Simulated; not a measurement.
# Single-point calculation of BN

BN (12 atoms in the cell), computed with DFT PBEsol, scalar-relativistic, plane waves, PAW, PAW set soft_1, no spin polarisation.

The structure derives from a Materials Project entry. Figures and captions count atoms from 1; the log counts them from 0 in places.

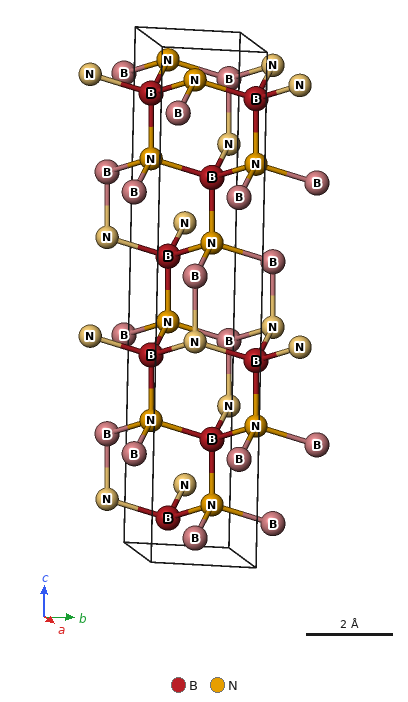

*The input geometry (ball-and-stick view of the cell of the calculation, set on other vectors, seen slightly off an axis; neighbours outside the cell are drawn fainter). An atom can appear more than once, as a periodic image.*

Near neighbours in the periodic cell (some may lie outside the picture): B has 4 N at 1.56 Å; B has 3 N at 1.56 Å; N has 4 B at 1.56 Å; N has 3 B at 1.56 Å.

Input
```yaml
crystal:
  lattice:
    - [1.8026024952, -1.8026024952, 0.0]
    - [1.8026024952, 0.0, -1.8026024952]
    - [7.9614943537, 7.2104099807, 6.4593256077]
  atoms:
    - { symbol: B, position: [0.3333333333, 0.2378611111, 0.2291333333] }
    - { symbol: B, position: [0.6666666667, 0.6406388889, 0.0624666667] }
    - { symbol: B, position: [0.0, -0.1649166667, 0.3958] }
    - { symbol: B, position: [0.3333333333, 0.0295277778, 0.7291333333] }
    - { symbol: B, position: [0.6666666667, 0.4323055556, 0.5624666667] }
    - { symbol: B, position: [0.0, 0.62675, 0.8958] }
    - { symbol: "N", position: [0.6666666667, 0.4843888889, 0.4374666667] }
    - { symbol: "N", position: [1.0, 0.8871666667, 0.2708] }
    - { symbol: "N", position: [0.3333333333, 0.0816111111, 0.6041333333] }
    - { symbol: "N", position: [0.6666666667, 0.2760555556, 0.9374666667] }
    - { symbol: "N", position: [0.0, -0.3211666667, 0.7708] }
    - { symbol: "N", position: [0.3333333333, 0.2899444444, 0.1041333333] }
basis:
  ecutwfc: 520.0
kpoints:
  mp_grid: { grid: [10, 10, 2] }
hamiltonian:
  xc: pbesol
  pseudopotentials: { kind: paw, paw: { folder: soft_1 } }
scf:
  occupations: { method: gaussian, width: 0.05 }
output:
  forces: true
  stress: true
  eigenvalues: true
  write_density: true
  write_potential: true
  elf: true
  volumetric_format: npy
```

Run on 2 threads of Arm Neoverse N1, 98 GiB of memory available, shared host.

Command:
```bash
dft run input.yaml --threads 2 --pin off --max-ram 4096MiB --backend cpu --events-out ev --progress --plain --runs-dir out
```

The program's output
```
Warning: [file] the record states the generating functional pbe (its physics header spells it `PBE`), which answers neither for hamiltonian.xc's functional nor for the pbesol family's — results may be inconsistent (PPs are generated against a specific XC)
Warning: [file] the record states the generating functional pbe (its physics header spells it `PBE`), which answers neither for hamiltonian.xc's functional nor for the pbesol family's — results may be inconsistent (PPs are generated against a specific XC)
Engine: dft, aarch64-unknown-linux-gnu
Pseudopotentials: kind: paw
Pseudopotential: B, paw, valence charge 3, recommended cutoff 420 eV (normal), [file]
Pseudopotential: N, paw, valence charge 5, recommended cutoff 420 eV (normal), [file]
Functional definition: PBEsol
  exchange = pbesol_x
  correlation = pbesol_c
Crystal: 12 atoms, lattice volume = 70.288 Å³
Basis set: ecut = 520 eV, 1909 PW (Γ), exchange–correlation on 40×40×192 points (8 copies of the dense FFT grid, shifted against one another)
Bands: 36, of which v1, the nominal top of the filled ones, is band 24 counted from 1 (23 counted from 0)
Symmetry: 1 space group operations
Space group: P1 (ITA 1), of the structure as read, at distance tolerance 4.1e-5 Å
k-points: 104 of 200 (time reversal used)
Non-local potential: B, projectors of the file, l = 0: 2, l = 1: 2, l = 2: 1
Non-local potential: N, projectors of the file, l = 0: 2, l = 1: 2, l = 2: 1
PAW form: soft (Blöchl's): semilocal exchange-correlation on the pseudo side does not see the compensation charge
PAW frozen core: B, regenerated for the run's functional, and the local potential with it (the file was generated under x = pbe(κ = 0.804, μ = 0.2195149727645171), c = pbe(β = 0.06672455060314922))
PAW frozen core: N, regenerated for the run's functional, and the local potential with it (the file was generated under x = pbe(κ = 0.804, μ = 0.2195149727645171), c = pbe(β = 0.06672455060314922))
PAW one-centre angular grid: B, 110 points (default); XC on 64 Gauss nodes
PAW one-centre angular grid: N, 110 points (default); XC on 64 Gauss nodes
Initial density: superposition of atomic densities (chi_scale 0.1, normalization cell, long waves kept (reshape's long-wave potential 0.00 eV rms))
Initial wavefunctions: pseudopotential atomic-orbital guess
Functional: x = pbesol(κ = 0.804, μ = 0.12345679012345678), c = pbesol(β = 0.046)
SCF iter   1: F=—  HF=-3204.437439 eV  |F-HF|=—  |Δ(HF+E_count)|=         —  Δρ=1.42e-1  dr2=1.16e1  ethr=3.10e-3  ⟨swp⟩=6.4  Hψ=16838  notcnv=0  defer=135
preconditioner: auto → none  [insulator: Δε(μ)=3.944 eV  Ē_g=17.965 eV  σ=0.050 eV  W_gap=1.00  n_scr=10 (ndim 8)  ℏωp=30.7 eV  f_vac=0.000  D(μ)=0.00/eV (n_scr^D=0)  ε∞_Penn≈3.9]
SCF iter   2: F=—  HF=-3200.768463 eV  |F-HF|=—  |Δ(HF+E_count)|=    3.67e0  Δρ=4.93e-2  dr2=9.67e-1  ethr=3.10e-3  ⟨swp⟩=3.0  Hψ=8207  notcnv=0  defer=655
SCF iter   3: F=—  HF=-3200.555183 eV  |F-HF|=—  |Δ(HF+E_count)|=   2.13e-1  Δρ=1.37e-2  dr2=6.74e-2  ethr=2.02e-3  ⟨swp⟩=2.5  Hψ=4542  notcnv=0  defer=655
SCF iter   4: F=—  HF=-3200.550137 eV  |F-HF|=—  |Δ(HF+E_count)|=   5.05e-3  Δρ=1.31e-3  dr2=8.50e-4  ethr=1.40e-4  ⟨swp⟩=3.2  Hψ=6220  notcnv=0  defer=655
SCF iter   5: F=—  HF=-3200.550142 eV  |F-HF|=—  |Δ(HF+E_count)|=   4.36e-6  Δρ=3.63e-4  dr2=1.16e-4  ethr=1.77e-6  ⟨swp⟩=2.0  Hψ=4898  notcnv=0  defer=655
SCF iter   6: F=—  HF=-3200.550122 eV  |F-HF|=—  |Δ(HF+E_count)|=   1.94e-5  Δρ=6.80e-5  dr2=3.85e-6  ethr=2.42e-7  ⟨swp⟩=2.0  Hψ=4843  notcnv=0  defer=655
SCF iter   7: F=—  HF=-3200.550124 eV  |F-HF|=—  |Δ(HF+E_count)|=   2.31e-6  Δρ=2.37e-5  dr2=4.42e-7  ethr=8.01e-9  ⟨swp⟩=2.0  Hψ=5377  notcnv=0  defer=655
SCF iter   8: F=-3200.550124 eV  HF=-3200.550124 eV  |F-HF|=1.62e-8  |Δ(HF+E_count)|=   1.05e-7  Δρ=3.95e-6  dr2=1.94e-8  ethr=2.08e-10  ⟨swp⟩=18.8  Hψ=30015  notcnv=0
SCF 1 converged in 8 iterations: F = -3200.550124 eV  dr2 = 1.94e-8
  greatest PAW one-centre occupation: 0.792 electrons in one spin orbital (limit 2), on the N atom at site 11 (counted from 0), in its partial waves of l = 0
SCF converged after 8 iterations
Free energy (F): -3200.550124 eV
Harris-Foulkes:  -3200.550124 eV  (|F-HF|=1.62e-8)
Internal energy: -3200.550124 eV  (E = F + TS)
E sigma→0 (E₀):  -3200.550124 eV
Fermi energy:    13.029955 eV
--- Per-component energies (eV) ---
  E_band       = 164.553844
  E_kinetic    = 1098.293805
  E_local      = -931.199365  (includes V_loc(G=0)·N_el)
  E_nonlocal   = 255.203828
  E_hartree    = 285.874645
  E_xc         = -554.766653
  E_vxc        = -688.680665  (∫ρ·V_xc dr)
  E_paw        = -1192.525287  (= ΣΔE_a)
  E_vpaw       = -140.812811  (= ΣTr[D̂ρ^β])
  E_aug_tail   = -0.000091  (compensation charges beyond the density's cutoff)
  E_ewald      = -2161.687864
  E_core_change = 0.256858  (= ΣΔE_core)
  E_smearing   = -0.000000  (= −TS)
  E_closure    = -0.000000  (closes the sum)
  Σ components = -3200.550124   (vs F -3200.550124, Δ=0.00e0)
--- Forces (eV/Å), atoms counted from 1 ---
  atom   1  B      0.04207526     0.45782025     0.19231108
  atom   2  B     -0.78680333     0.29375991     1.86327803
  atom   3  B      0.08147094     0.09839605     0.09863056
  atom   4  B      0.06481058     0.07885666     0.09802041
  atom   5  B      0.08730914     0.08984778     0.09118544
  atom   6  B      0.12253387    -0.66637486     0.17287637
  atom   7  N     -0.09286044    -0.08770595    -0.09224624
  atom   8  N     -0.11009036    -0.08012610    -0.07246083
  atom   9  N     -0.08146067    -0.09305002    -0.10457733
  atom  10  N      0.72243772    -1.45704181    -2.19023280
  atom  11  N     -0.05541517    -0.20058386    -0.32416085
  atom  12  N      0.00600883     1.56620548     0.26738720
  max |Σ_I F_I| component: 1.64e-5 eV/Å
--- Stress (GPa, compression-positive) ---
      -11.829486       1.194673       5.379827
        1.194670      12.123571      10.918442
        5.379826      10.918443       2.397168
  P = ⅓ Tr σ = 0.8971 GPa (8.971 kbar)
--- Band table (eV; the first three rows and the last of 104) ---
  k-point 0: bands = ["-9.1487", "-8.4395", "-8.2517", "-6.5412", "-6.3561", "-4.6521", "0.4692", "3.2634", "3.6066", "8.1961", "8.6623", "9.1881", "9.2399", "9.5443", "9.6624", "9.9265", "10.0917", "10.2034", "10.4892", "10.8272", "10.9604", "11.2681", "11.3637", "11.8523", "18.5413", "19.8539", "20.1118", "20.4139", "20.4887", "20.6250", "20.7912", "20.8423", "21.1467", "21.1911", "21.4014", "21.4894"]
  k-point 1: bands = ["-9.0943", "-8.7339", "-7.5999", "-7.4538", "-5.4449", "-5.1145", "1.1895", "1.5961", "5.6975", "6.0967", "9.1596", "9.2285", "9.6066", "9.6388", "9.8099", "10.0306", "10.3087", "10.3665", "10.5476", "10.6954", "10.8827", "11.1876", "11.3623", "11.4268", "18.5770", "19.8421", "20.1072", "20.4300", "20.5331", "20.6080", "20.8414", "20.9605", "21.1239", "21.1628", "21.2693", "21.4943"]
  k-point 2: bands = ["-8.9306", "-8.2384", "-8.0208", "-6.3836", "-6.1162", "-4.4869", "0.6918", "3.3316", "3.8342", "7.9814", "8.2068", "8.4780", "8.7565", "8.7897", "9.1048", "9.2474", "9.6231", "9.7959", "9.9208", "10.0609", "10.5077", "10.6789", "11.1009", "11.8038", "18.2216", "19.8444", "20.0301", "20.4444", "20.6521", "20.9467", "20.9989", "21.3051", "21.3464", "21.5938", "21.6736", "21.9242"]
  k-point 103: bands = ["-5.1151", "-4.6219", "-4.3765", "-3.9064", "-3.6154", "-3.0372", "0.5829", "1.0457", "1.2482", "2.5144", "2.8270", "2.9274", "5.2416", "5.7431", "6.0171", "6.3047", "6.7130", "7.3008", "7.7299", "7.9326", "8.5207", "8.6650", "9.2102", "9.8296", "15.5397", "16.5500", "16.9198", "18.9081", "18.9578", "20.4903", "21.0764", "21.2755", "21.9378", "22.2616", "22.5153", "23.2175"]
```

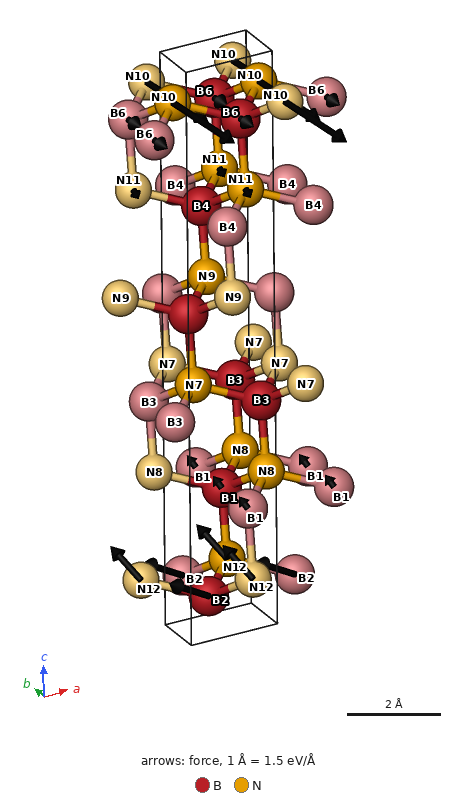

*Forces on the atoms as black arrows (ball-and-stick view of the cell of the calculation, set on other vectors, seen slightly off an axis; neighbours outside the cell are drawn fainter; atoms are numbered from 1 in the order of the input); the smallest are left out.*

The largest act on N10 (2.73 eV/Å); B2 (2.04 eV/Å); N12 (1.59 eV/Å). The geometry is not a stationary point of this energy.

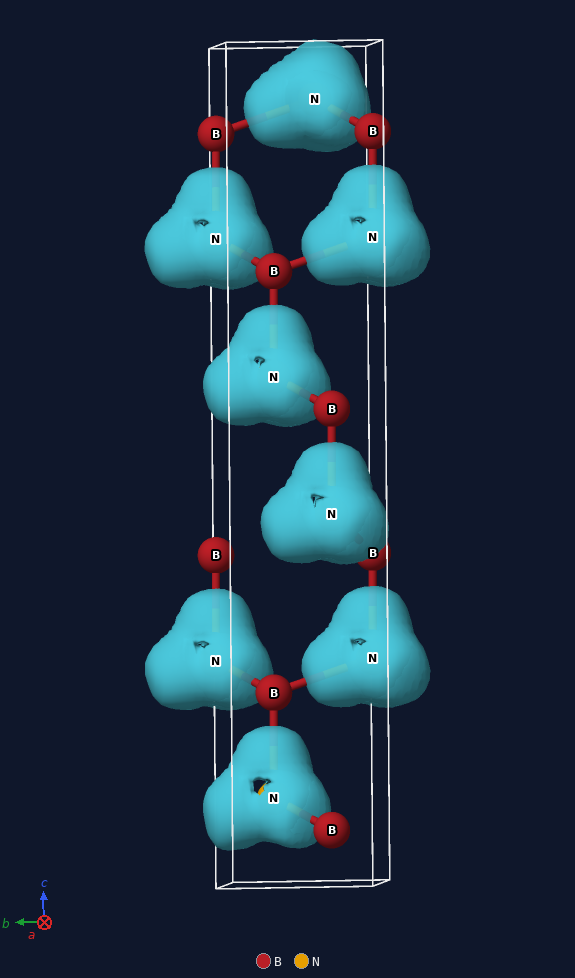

*Isosurface of the ELF at 0.7 (cyan), seen at an oblique angle. Core shells and regions of very low density are left out. Sticks mark near contacts. The outline is the cell set on symmetry axes.*

Profiles from the grid: B–N (1.56 Å): the ELF peaks at about 0.95 between the atoms (a polar covalent bond). In a PAW calculation such maps are meaningful between the atoms, not at the nuclei.

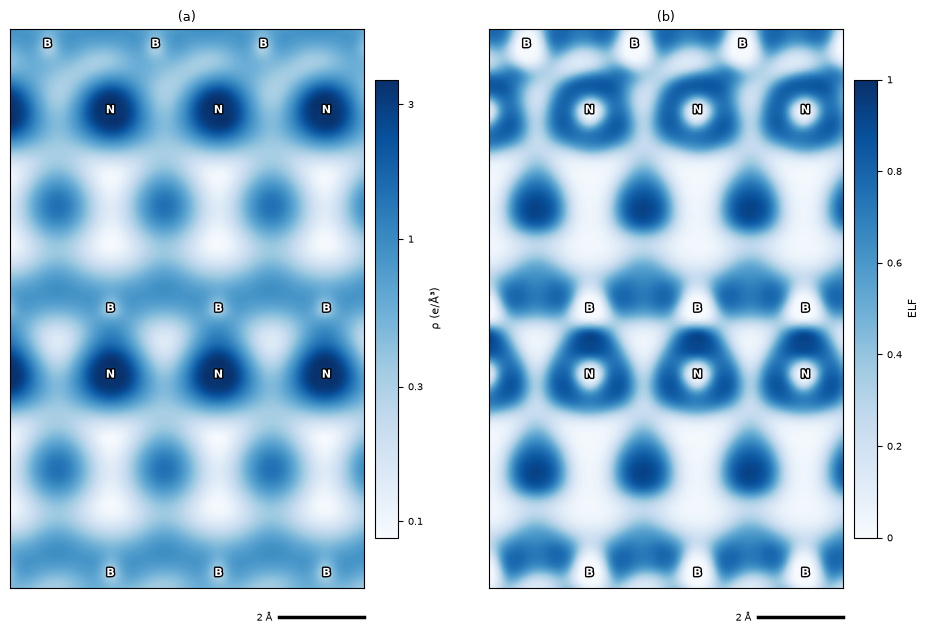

*(a) valence pseudo-density; (b) ELF on the (010) plane of the conventional cell.*

The section cuts through B and N sites. Away from the nuclei the density in this plane falls to 0.09 e/Å³ at its lowest.

Summary

```tsv
quantity	value
outcome	converged
space group (tolerance 0.01 Å)	P1 (1)
electrons treated	48
free energy	−3200.5501 eV
Fermi energy	13.030 eV
gap on the k-point mesh	2.36 eV
pressure	0.90 GPa
largest force (length of the vector)	2.728 eV/Å
wall time	44 s (CPU time 86 s)
peak memory	0.51 GiB
```

Warnings of the run: the PAW datasets were made with another functional.
